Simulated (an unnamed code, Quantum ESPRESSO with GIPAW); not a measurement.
**Solid-state NMR of SiO2 by GIPAW**

The task is to compute the NMR parameters of SiO2 site by site.

Program: Quantum ESPRESSO with GIPAW 8.0dev (patched build). Level of theory: DFT, PBEsol, plane-wave PAW (pslibrary 1.0.0 recipes), scalar-relativistic, GIPAW; a patched development version of the program. Results are calculated unless marked as measured.

### Step 1. The structure

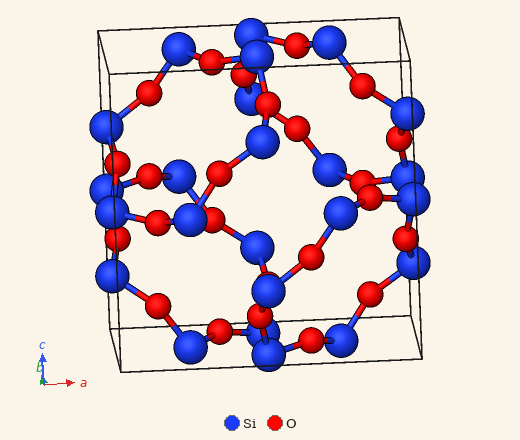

The starting structure, seen slightly off an axis (silicon blue, oxygen red). This picture shows the conventional cell, with its axes. Some periodic images of atoms are drawn too.

The cell is a computed entry of the Materials Project; it need not be the form that is stable at ambient conditions.

This structure had its atoms relaxed beforehand (DFT, PBEsol, plane-wave PAW (pslibrary 1.0.0 recipes), Quantum ESPRESSO with GIPAW), starting from the database entry, since shieldings follow bond lengths closely.

### Step 2. Self-consistent run

GIPAW is a response on top of the ground state, so the wavefunctions come first. Their errors pass straight into the induced current, hence the tight threshold. No empty states are asked for: the response is solved without them. The mesh has a spacing of 0.50 Å⁻¹ at most. The PAW files were made with ld1.x from the pslibrary 1.0.0 recipes, with GIPAW reconstruction switched on.

scf.in

```
&control
  calculation = 'scf'
  prefix = 'x'
  outdir = './tmp/'
  pseudo_dir = './'
/
&system
  ibrav = 0
  nat = 18
  ntyp = 2
  ecutwfc = 55
  ecutrho = 330
  nbnd = 48
/
&electrons
  conv_thr = 1.0d-10
  mixing_beta = 0.7
  electron_maxstep = 100
/
ATOMIC_SPECIES
  Si 28.085 Si.pbesol-n-kjpaw_psl.1.0.0-gipaw.UPF
  O 15.999 O.pbesol-n-kjpaw_psl.1.0.0-gipaw.UPF
CELL_PARAMETERS angstrom
  -4.45849133 4.45849133 4.45849133
  4.45849133 -4.45849133 4.45849133
  4.45849133 4.45849133 -4.45849133
ATOMIC_POSITIONS crystal
  Si 0.75000000 0.25000000 0.50000000
  Si 0.50000000 0.25000000 0.75000000
  Si 0.25000000 0.50000000 0.75000000
  Si 0.25000000 0.75000000 0.50000000
  Si 0.75000000 0.50000000 0.25000000
  Si 0.50000000 0.75000000 0.25000000
  O 0.32643178 0.70669658 0.32643178
  O 0.70669658 0.32643178 0.32643178
  O 0.32643178 0.32643178 0.70669658
  O 0.38026479 -0.00000000 0.67356822
  O -0.00000000 0.38026479 0.67356822
  O 0.61973521 0.61973521 0.29330342
  O 0.61973521 0.29330342 0.61973521
  O -0.00000000 0.67356822 0.38026479
  O 0.38026479 0.67356822 -0.00000000
  O 0.67356822 -0.00000000 0.38026479
  O 0.29330342 0.61973521 0.61973521
  O 0.67356822 0.38026479 -0.00000000
K_POINTS automatic
  2 2 2 0 0 0
```

Launch:

```sh
mpirun -np 4 pw.x -nk 2 -in scf.in > scf.out
```

Log:

```text
using ibrav=0 with symmetry is DISCOURAGED, use correct ibrav instead

     bravais-lattice index     =            0
     lattice parameter (alat)  =      14.5931  a.u.
     unit-cell volume          =    2392.3261 (a.u.)^3
     number of atoms/cell      =           18
     number of atomic types    =            2
     number of electrons       =        96.00
     number of Kohn-Sham states=           48
     kinetic-energy cutoff     =      55.0000  Ry
     charge density cutoff     =     330.0000  Ry
     scf convergence threshold =      1.0E-10
     mixing beta               =       0.7000
     number of iterations used =            8  plain     mixing
     Exchange-correlation= SLA-PW-PSX-PSC
                           (   1   4  10   8   0   0   0)
[...]
Si                4.00    28.08500     Si( 1.00)
     O                 6.00    15.99900     O ( 1.00)

     24 Sym. Ops. (no inversion) found
[...]
number of k points=     3
[...]
Dense  grid:   241889 G-vectors     FFT dimensions: (  90,  90,  90)

     Smooth grid:   131891 G-vectors     FFT dimensions: (  72,  72,  72)

     Check: negative core charge=   -0.000003

     Initial potential from superposition of free atoms

     starting charge      95.9967, renormalised to      96.0000

     negative rho (up, down):  1.005E-07 0.000E+00
     Starting wfcs are   72 randomized atomic wfcs

     Self-consistent Calculation

     iteration #  1     ecut=    55.00 Ry     beta= 0.70
     Davidson diagonalization with overlap
     ethr =  1.00E-02,  avg # of iterations =  2.0

     negative rho (up, down):  4.036E-06 0.000E+00

     total energy              =    -765.65688755 Ry
     estimated scf accuracy    <       5.70725681 Ry

     iteration #  2     ecut=    55.00 Ry     beta= 0.70
     Davidson diagonalization with overlap
     ethr =  5.95E-03,  avg # of iterations =  6.7

     negative rho (up, down):  7.820E-06 0.000E+00

     total energy              =    -769.29619275 Ry
     estimated scf accuracy    <       2.59056086 Ry

     iteration #  3     ecut=    55.00 Ry     beta= 0.70
     Davidson diagonalization with overlap
     ethr =  2.70E-03,  avg # of iterations =  2.0

[...]
total energy              =    -769.11294279 Ry
     estimated scf accuracy    <       0.69760488 Ry

[...]
total energy              =    -769.77963390 Ry
[...]
iteration # 22     ecut=    55.00 Ry     beta= 0.70
     Davidson diagonalization with overlap
     ethr =  4.18E-13,  avg # of iterations =  2.0

     negative rho (up, down):  1.083E-04 0.000E+00

     total energy              =    -769.77963390 Ry
     estimated scf accuracy    <          1.0E-10 Ry

     iteration # 23     ecut=    55.00 Ry     beta= 0.70
     Davidson diagonalization with overlap
     ethr =  1.09E-13,  avg # of iterations =  5.7

     negative rho (up, down):  1.083E-04 0.000E+00

     End of self-consistent calculation
     [one-electron energies left out]

!    total energy              =    -769.77963390 Ry
     total all-electron energy =     -5276.420098 Ry
     estimated scf accuracy    <          5.3E-12 Ry

     The total energy is the sum of the following terms:
     one-electron contribution =    -482.77109940 Ry
     hartree contribution      =     282.67068051 Ry
     xc contribution           =    -127.13591508 Ry
     ewald contribution        =    -125.20591922 Ry
     one-center paw contrib.   =    -317.33738071 Ry

     convergence has been achieved in  23 iterations
[...]
JOB DONE.
```

It took 2.4 min on 4 MPI ranks of Arm Neoverse V1, shared host; peak memory 1.3 GiB.

It converged in 23 cycles to an estimated accuracy of 5e-12 Ry, on 3 irreducible k-points.

### Step 3. GIPAW: job nmr

The job finds the current that a weak uniform field induces (applied as a long wave, q_gipaw) and the field that this current makes at each nucleus. On atoms with p or d valence electrons much of the paramagnetic part arises close to the nucleus, where the PAW partial waves rebuild the true states. pawproj makes the reconstruction use the PAW data sets' own projectors.

nmr.in

```
&inputgipaw
  job = 'nmr'
  prefix = 'x'
  tmp_dir = './tmp/'
  restart_mode = 'from_scratch'
  verbosity = 'low'
  q_gipaw = 0.01
  spline_ps = .true.
  conv_threshold = 1.0d-11
  use_nmr_macroscopic_shape = .false.
  pawproj(1) = .true.
  pawproj(2) = .true.
/
```

Launch:

```sh
mpirun -np 4 gipaw.x -in nmr.in > nmr.out
```

Log:

```text
[banner, memory and clock lines left out]
[a note of our patched build left out]

     Parallelizing q-star over 1 images

     IMPORTANT: XC functional enforced from input :
     Exchange-correlation= PBESOL
                           (   1   4  10   8   0   0   0)
     Any further DFT definition will be discarded
     Please, verify this is what you really want

     Check: negative core charge=   -0.000003

     negative rho (up, down):  1.083E-04 0.000E+00
[...]
alpha_pv=     38.3735 eV

     spline_ps is .false., expect some extrapolation errors

     q-space interpolation up to    66.00 Rydberg

     GIPAW job: nmr
     NMR macroscopic correction: no
[...]
Computing the magnetic susceptibility     isolve=0    ethr=  0.1000E-10
     Starting from scratch
     k-point #    1 of     3      pool #  1    cpu time:       2.0
[...]
End of magnetic susceptibility calculation

     f-sum rule (1st term):
           -90.4125          0.0000          0.0000
             0.0000        -90.4125         -0.0000
             0.0000         -0.0000        -90.4125

     f-sum rule (2nd term):
            -2.0741         -0.0000         -0.0000
            -0.0000         -2.0741         -0.0000
            -0.0000         -0.0000         -2.0741

     f-sum rule (should be   -92.4646):
           -92.4866          0.0000          0.0000
             0.0000        -92.4866         -0.0000
             0.0000         -0.0000        -92.4866

[... susceptibilities left out ...]
     Contributions to the NMR chemical shifts: -------------------------------

     Macroscopic shape contribution in ppm:                    0.00
             0.0000          0.0000          0.0000
             0.0000          0.0000          0.0000
             0.0000          0.0000          0.0000

     Core contribution in ppm:

     Atom  1  Si  pos: (  0.000000  0.577350  0.288675)  core sigma:         836.91
     Atom  2  Si  pos: (  0.288675  0.577350  0.000000)  core sigma:         836.91
     Atom  3  Si  pos: (  0.577350  0.288675  0.000000)  core sigma:         836.91
     Atom  4  Si  pos: (  0.577350  0.000000  0.288675)  core sigma:         836.91
     Atom  5  Si  pos: (  0.000000  0.288675  0.577350)  core sigma:         836.91
     Atom  6  Si  pos: (  0.288675  0.000000  0.577350)  core sigma:         836.91
     Atom  7  O   pos: (  0.408011 -0.031081  0.408011)  core sigma:         270.50
     Atom  8  O   pos: ( -0.031081  0.408011  0.408011)  core sigma:         270.50
     Atom  9  O   pos: (  0.408011  0.408011 -0.031081)  core sigma:         270.50
     Atom 10  O   pos: (  0.169339  0.608431 -0.169339)  core sigma:         270.50
     Atom 11  O   pos: (  0.608431  0.169339 -0.169339)  core sigma:         270.50
     Atom 12  O   pos: (  0.169339  0.169339  0.546270)  core sigma:         270.50
     Atom 13  O   pos: (  0.169339  0.546270  0.169339)  core sigma:         270.50
     Atom 14  O   pos: (  0.608431 -0.169339  0.169339)  core sigma:         270.50
     Atom 15  O   pos: (  0.169339 -0.169339  0.608431)  core sigma:         270.50
     Atom 16  O   pos: ( -0.169339  0.608431  0.169339)  core sigma:         270.50
     Atom 17  O   pos: (  0.546270  0.169339  0.169339)  core sigma:         270.50
     Atom 18  O   pos: ( -0.169339  0.169339  0.608431)  core sigma:         270.50

     Bare contribution in ppm:

     Atom  1  Si  pos: (  0.000000  0.577350  0.288675)  bare sigma:         -24.01
[...]
Atom  2  Si  pos: (  0.288675  0.577350  0.000000)  bare sigma:         -24.01
[...]
Atom  3  Si  pos: (  0.577350  0.288675  0.000000)  bare sigma:         -24.01
[...]
Atom  4  Si  pos: (  0.577350  0.000000  0.288675)  bare sigma:         -24.01
[...]
Atom  5  Si  pos: (  0.000000  0.288675  0.577350)  bare sigma:         -24.01
[...]
Atom  6  Si  pos: (  0.288675  0.000000  0.577350)  bare sigma:         -24.01
[...]
Atom  7  O   pos: (  0.408011 -0.031081  0.408011)  bare sigma:          63.27
[...]
Atom  8  O   pos: ( -0.031081  0.408011  0.408011)  bare sigma:          63.27
[...]
Atom  9  O   pos: (  0.408011  0.408011 -0.031081)  bare sigma:          63.27
[...]
Atom 10  O   pos: (  0.169339  0.608431 -0.169339)  bare sigma:          63.27
[...]
Atom 11  O   pos: (  0.608431  0.169339 -0.169339)  bare sigma:          63.27
[...]
Atom 12  O   pos: (  0.169339  0.169339  0.546270)  bare sigma:          63.27
[...]
Atom 13  O   pos: (  0.169339  0.546270  0.169339)  bare sigma:          63.27
[...]
Atom 14  O   pos: (  0.608431 -0.169339  0.169339)  bare sigma:          63.27
[...]
Atom 15  O   pos: (  0.169339 -0.169339  0.608431)  bare sigma:          63.27
[...]
Atom 16  O   pos: ( -0.169339  0.608431  0.169339)  bare sigma:          63.27
[...]
Atom 17  O   pos: (  0.546270  0.169339  0.169339)  bare sigma:          63.27
[...]
Atom  3  Si  pos: (  0.577350  0.288675  0.000000)  para_oo sigma:          -3.70
[...]
Atom  4  Si  pos: (  0.577350  0.000000  0.288675)  para_oo sigma:          -3.70
[...]
Atom  5  Si  pos: (  0.000000  0.288675  0.577350)  para_oo sigma:          -3.70
[...]
Atom  6  Si  pos: (  0.288675  0.000000  0.577350)  para_oo sigma:          -3.70
[...]
Atom  7  O   pos: (  0.408011 -0.031081  0.408011)  para_oo sigma:          -2.18
[...]
Atom  8  O   pos: ( -0.031081  0.408011  0.408011)  para_oo sigma:          -2.18
[...]
Atom  9  O   pos: (  0.408011  0.408011 -0.031081)  para_oo sigma:          -2.18
[...]
Atom 10  O   pos: (  0.169339  0.608431 -0.169339)  para_oo sigma:          -2.18
[...]
Atom 11  O   pos: (  0.608431  0.169339 -0.169339)  para_oo sigma:          -2.18
[...]
Atom 12  O   pos: (  0.169339  0.169339  0.546270)  para_oo sigma:          -2.18
[...]
Atom 13  O   pos: (  0.169339  0.546270  0.169339)  para_oo sigma:          -2.18
[...]
Atom 14  O   pos: (  0.608431 -0.169339  0.169339)  para_oo sigma:          -2.18
[...]
Atom 15  O   pos: (  0.169339 -0.169339  0.608431)  para_oo sigma:          -2.18
[...]
Atom 16  O   pos: ( -0.169339  0.608431  0.169339)  para_oo sigma:          -2.18
[...]
Atom 17  O   pos: (  0.546270  0.169339  0.169339)  para_oo sigma:          -2.18
[...]
Atom 18  O   pos: ( -0.169339  0.169339  0.608431)  para_oo sigma:          -2.18
[...]
Paramagnetic US L_R Q_R contribution in ppm:

     Atom  1  Si  pos: (  0.000000  0.577350  0.288675)  para_lq sigma:           2.39
[...]
Atom  2  Si  pos: (  0.288675  0.577350  0.000000)  para_lq sigma:           2.39
[...]
Atom  3  Si  pos: (  0.577350  0.288675  0.000000)  para_lq sigma:           2.39
[...]
Atom  4  Si  pos: (  0.577350  0.000000  0.288675)  para_lq sigma:           2.39
[...]
Atom  5  Si  pos: (  0.000000  0.288675  0.577350)  para_lq sigma:           2.39
[...]
Atom  6  Si  pos: (  0.288675  0.000000  0.577350)  para_lq sigma:           2.39
[...]
Atom  7  O   pos: (  0.408011 -0.031081  0.408011)  para_lq sigma:        -202.90
[...]
Atom  8  O   pos: ( -0.031081  0.408011  0.408011)  para_lq sigma:        -202.90
[...]
Atom  9  O   pos: (  0.408011  0.408011 -0.031081)  para_lq sigma:        -202.90
[...]
Atom 10  O   pos: (  0.169339  0.608431 -0.169339)  para_lq sigma:        -202.90
[...]
Atom 11  O   pos: (  0.608431  0.169339 -0.169339)  para_lq sigma:        -202.90
[...]
Atom 12  O   pos: (  0.169339  0.169339  0.546270)  para_lq sigma:        -202.90
[...]
Atom 13  O   pos: (  0.169339  0.546270  0.169339)  para_lq sigma:        -202.90
[...]
Atom 14  O   pos: (  0.608431 -0.169339  0.169339)  para_lq sigma:        -202.90
[...]
Atom 15  O   pos: (  0.169339 -0.169339  0.608431)  para_lq sigma:        -202.90
[...]
Atom 16  O   pos: ( -0.169339  0.608431  0.169339)  para_lq sigma:        -202.90
[...]
Atom 17  O   pos: (  0.546270  0.169339  0.169339)  para_lq sigma:        -202.90
[...]
Atom 18  O   pos: ( -0.169339  0.169339  0.608431)  para_lq sigma:        -202.90
[...]
Total NMR chemical shifts in ppm: ---------------------------------------
     (adopting the Simpson convention for anisotropy and asymmetry)-----------

     Atom  1  Si  pos: (  0.000000  0.577350  0.288675)  Total sigma:         441.04
           441.5101         -8.7243          0.0000
             8.7243        441.5101         -0.0000
             0.0000         -0.0000        440.0877

     Si      1    anisotropy:     -1.42    eta:    0.0000
[...]
Atom  2  Si  pos: (  0.288675  0.577350  0.000000)  Total sigma:         441.04
[... its tensor is left out ...]
     Atom  3  Si  pos: (  0.577350  0.288675  0.000000)  Total sigma:         441.04
[... its tensor is left out ...]
     Atom  4  Si  pos: (  0.577350  0.000000  0.288675)  Total sigma:         441.04
[... its tensor is left out ...]
     Atom  5  Si  pos: (  0.000000  0.288675  0.577350)  Total sigma:         441.04
[... its tensor is left out ...]
     Atom  6  Si  pos: (  0.288675  0.000000  0.577350)  Total sigma:         441.04
[... its tensor is left out ...]
     Atom  7  O   pos: (  0.408011 -0.031081  0.408011)  Total sigma:         215.17
           231.1571         -0.4127        -43.3998
             0.3667        183.1863          0.3667
           -43.3998         -0.4127        231.1571

     O       7    anisotropy:     89.09    eta:    0.0770
[...]
Atom  8  O   pos: ( -0.031081  0.408011  0.408011)  Total sigma:         215.17
[... its tensor is left out ...]
     Atom  9  O   pos: (  0.408011  0.408011 -0.031081)  Total sigma:         215.17
[... its tensor is left out ...]
     Atom 10  O   pos: (  0.169339  0.608431 -0.169339)  Total sigma:         215.17
[... its tensor is left out ...]
     Atom 11  O   pos: (  0.608431  0.169339 -0.169339)  Total sigma:         215.17
[... its tensor is left out ...]
     Atom 12  O   pos: (  0.169339  0.169339  0.546270)  Total sigma:         215.17
[... its tensor is left out ...]
     Atom 13  O   pos: (  0.169339  0.546270  0.169339)  Total sigma:         215.17
[... its tensor is left out ...]
     Atom 14  O   pos: (  0.608431 -0.169339  0.169339)  Total sigma:         215.17
[... its tensor is left out ...]
     Atom 15  O   pos: (  0.169339 -0.169339  0.608431)  Total sigma:         215.17
[... its tensor is left out ...]
     Atom 16  O   pos: ( -0.169339  0.608431  0.169339)  Total sigma:         215.17
[... its tensor is left out ...]
     Atom 17  O   pos: (  0.546270  0.169339  0.169339)  Total sigma:         215.17
[... its tensor is left out ...]
     Atom 18  O   pos: ( -0.169339  0.169339  0.608431)  Total sigma:         215.17
[... its tensor is left out ...]
```

Elapsed: 11 min, on 4 MPI ranks; peak memory 1 GiB; 43 min of CPU time.

The f-sum rule is met to 0.022 of 92.5 (0.02 %). Converged shieldings require that this miss be small, but a small miss does not prove them.

From the symmetric part of each tensor, with principal values σ11 ≤ σ22 ≤ σ33: σ_iso is their mean, the span is σ33 − σ11 and the skew 3(σ_iso − σ22)/span. (gipaw.x prints an anisotropy in another convention.)

```tsv
site	atom no.	atoms in cell	σ_iso (ppm)	span (ppm)	skew
Si	1	6	441.0	1.4	-1.00
O	7	12	215.2	91.4	0.90
```

The macroscopic shape term is switched off. For a spherical sample the valence susceptibility of this run would add about 5 ppm to every site, a rough estimate, since the susceptibility converges slowly and lacks part of the PAW terms. Differences within the crystal don't depend on it, but shieldings of different compounds can't be compared to better than a few ppm without it.

An axis of order three or more runs through Si, so two principal values coincide and the skew is ±1. In this run the largest span is that of O (site symmetry m), with principal values 183.2, 187.8 and 274.6 ppm.

(Part 1 of 2 ends here.)

[Banner, clock, file and message-heading lines were taken out of the pw.x and gipaw.x logs.]

[Logs are printed without paths, hosts, clocks, repeated set-up lines and the standing remarks that a program may print on its own settings, such as how far it seeks lower states.]

[Hosts, paths, dates, database ids (printed as entryN), source tags and the programs' standing remarks are cut or masked in the printed files.]

[Where no reference line passes its bar on scatter, no shift is given, so a measured shift of this compound may stand uncompared.]
